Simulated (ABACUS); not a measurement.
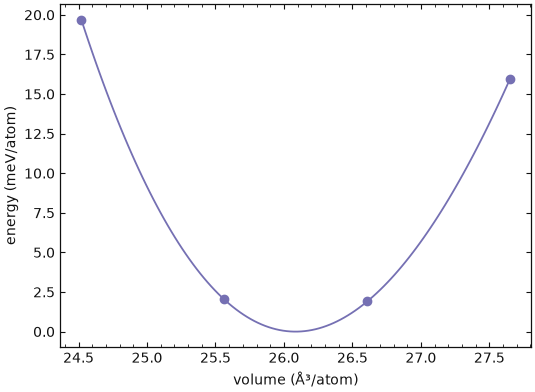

The plot gives the computed energy against volume.

How it was computed, with ABACUS 3.10.1: DFT in plane waves or numerical atomic orbitals with pseudopotentials, no spin polarisation; energies at scaled volumes of the given cell, shape and fractions fixed, counted from the fit's minimum, third-order Birch-Murnaghan fit. Level: rSCAN.

**For which of these solids was it computed?**
A. PbS, Fm-3m (No. 225)
B. Ag, Fm-3m (No. 225)
C. Ta₃AsAu₂O₁₃, P-6 (No. 174)

A, PbS: energy from 1.90 meV/atom to 19.69 meV/atom, V0 26.09 Å³/atom, B0 60.3 GPa. The others give: Ag, energy from 1.25 meV/atom to 22.50 meV/atom, V0 16.95 Å³/atom, B0 112 GPa; Ta₃AsAu₂O₁₃, energy from 2.63 meV/atom to 79.56 meV/atom, V0 12.42 Å³/atom, B0 214 GPa.

For Ag, limits of the calculation: coarse k mesh.

For PbS, limits of the calculation: spin-orbit coupling left out, heavy elements.

For Ta₃AsAu₂O₁₃, limits of the calculation: coarse k mesh; spin-orbit coupling left out, heavy elements; shape and atomic fractions are frozen while scaling, which makes layered, chain and framework solids too stiff.

Time and hardware: 14 of the runs behind this (rSCAN equation of state) needed 11 s to 37 min of wall time each (median 12 s), on 4 to 8 MPI ranks of various Intel Xeon processors. Launch command of the longest: `OMP_NUM_THREADS=1 mpirun -np 8 abacus > log`. The hosts were shared, so the times are rough.
